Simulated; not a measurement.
## Run report: SiC$_{24}$, geometry relaxation (part 1 of 4)

The run: geometry relaxation of SiC$_{24}$ (slab, 25 atoms in the cell). Method and program: DFT PBE, scalar-relativistic, plane waves, PAW, PAW set soft_1, spin-polarised.

The structure derives from an entry of the Crystallography Open Database. The input holds or restrains some coordinates. Forces given for the steps count only the free coordinates.

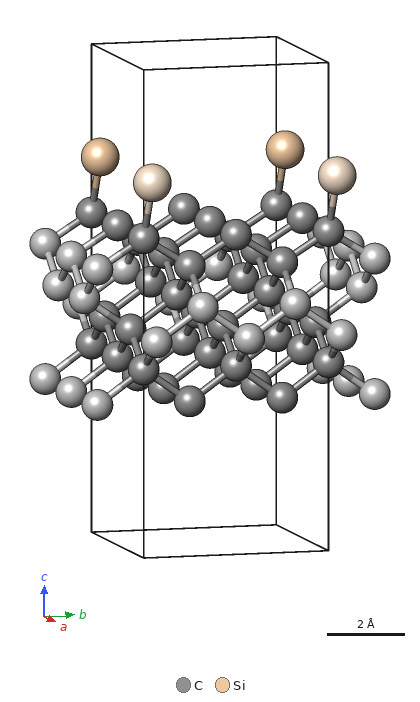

Figure 1. The structure as given in the input (ball-and-stick view of the cell of the calculation, with the vacuum cut short, seen slightly off an axis; neighbours outside the cell are drawn fainter). An atom can appear more than once, as a periodic image. Near neighbours in the periodic cell (some may lie outside the picture): C has 2 C at 1.48 to 1.55 Å; C has 4 C at 1.48 to 1.57 Å; C has 2 C at 1.48 Å and 1 Si at 1.80 Å; Si has 1 C at 1.80 Å.

**Input**
```yaml
crystal:
  lattice:
    - [5.0509324483, 0.0, 0.0]
    - [0.0, 5.0509324483, 0.0]
    - [0.0, 0.0, 19.8754933594]
  atoms:
    - { symbol: C, position: [0.0, 0.25, 0.2012528659] }
    - { symbol: C, position: [0.0, 0.75, 0.2012528659] }
    - { symbol: C, position: [0.5, 0.25, 0.2012528659] }
    - { symbol: C, position: [0.5, 0.75, 0.2012528659] }
    - { symbol: C, position: [0.0, 0.0, 0.2461768902] }
    - { symbol: C, position: [0.0, 0.5, 0.2461768902] }
    - { symbol: C, position: [0.5, 0.0, 0.2461768902] }
    - { symbol: C, position: [0.5, 0.5, 0.2461768902] }
    - { symbol: C, position: [0.25, 0.0, 0.2911009145] }
    - { symbol: C, position: [0.25, 0.5, 0.2911009145] }
    - { symbol: C, position: [0.75, 0.0, 0.2911009145] }
    - { symbol: C, position: [0.75, 0.5, 0.2911009145] }
    - { symbol: C, position: [0.25, 0.25, 0.3350346562] }
    - { symbol: C, position: [0.25, 0.75, 0.3350346562] }
    - { symbol: C, position: [0.75, 0.25, 0.3350346562] }
    - { symbol: C, position: [0.75, 0.75, 0.3350346562] }
    - { symbol: C, position: [0.0, 0.25, 0.3821901765] }
    - { symbol: C, position: [0.0, 0.75, 0.3821901765] }
    - { symbol: C, position: [0.5, 0.25, 0.3821901765] }
    - { symbol: C, position: [0.5, 0.75, 0.3821901765] }
    - { symbol: C, position: [0.0, 0.0, 0.4213980105] }
    - { symbol: C, position: [0.0, 0.5, 0.4213980105] }
    - { symbol: C, position: [0.5, 0.0, 0.4213980105] }
    - { symbol: C, position: [0.5, 0.5, 0.4213980105] }
    - { symbol: Si, position: [0.1666666667, 0.0, 0.5013202216], spin: 2.0 }
basis:
  ecutwfc: 420
kpoints:
  mp_grid: { grid: [5, 5, 1] }
hamiltonian:
  xc: pbe
  pseudopotentials: { kind: paw, paw: { folder: soft_1 } }
scf:
  occupations: { method: gaussian, width: 0.05 }
output:
  forces: true
  eigenvalues: true
  populations: true
magnetization:
  spin_polarized: true
relax:
  adjacent_minimum: "off"
  f_tol: 0.025
  max_steps: 16
  constraints:
    - { sites: [0, 1, 2, 3, 4, 5, 6, 7, 8, 9, 10, 11, 12, 13, 14, 15, 16, 17, 18, 19, 20, 21, 22, 23] }
    - { sites: [24], fix: xy }
efield:
  axis: 3
  dipole_correction: true
  ramp_width: 0.04
```

Hardware: 2 threads of Arm Neoverse V2, 24 GiB of memory available, shared host.

Run as:
```bash
dft run input.yaml --threads 2 --pin off --max-ram 6144MiB --backend cpu --events-out ev --progress --plain --runs-dir out
```

**Output**
```
Engine: dft, aarch64-unknown-linux-gnu
Pseudopotentials: kind: paw
Pseudopotential: C, paw, valence charge 4, recommended cutoff 420 eV (normal), [file]
Pseudopotential: Si, paw, valence charge 4, recommended cutoff 420 eV (normal), [file]
Functional definition: PBE
  parameter kappa = 0.804
  parameter beta = 0.06672455060314922
  exchange = pbe_x(kappa = kappa, mu = beta*pi^2/3)
  correlation = pbe_c(beta = beta)
Crystal: 25 atoms, lattice volume = 507.062 Å³
Basis set: ecut = 420 eV, 9935 PW (Γ), exchange–correlation on 72×72×270 points (8 copies of the dense FFT grid, shifted against one another)
Bands: 76, of which v1, the nominal top of the filled ones, is band 50 counted from 1 (49 counted from 0)
Symmetry: 2 space group operations
k-points: 9 of 25 (time reversal used)
Non-local potential: C, projectors of the file, l = 0: 2, l = 1: 2, l = 2: 1
Non-local potential: Si, projectors of the file, l = 0: 2, l = 1: 2, l = 2: 1
PAW form: soft (Blöchl's): semilocal exchange-correlation on the pseudo side does not see the compensation charge
PAW one-centre angular grid: C, 110 points (default); XC on 64 Gauss nodes
PAW one-centre angular grid: Si, 110 points (default); XC on 64 Gauss nodes
Initial density: superposition of atomic densities (neutral atoms: chi_scale 0, normalization atom)
Starting moments: Σ|m| = 2 μB on 1 of 25 sites
Initial wavefunctions: pseudopotential atomic-orbital guess
Functional: x = pbe(κ = 0.804, μ = 0.2195149727645171), c = pbe(β = 0.06672455060314922)
```

Cost: the PBE relaxation behind this (25 atoms in its input) took 7.7 min of wall time on 2 threads of Arm Neoverse V2. The machine was shared with other jobs. The program was a development build.
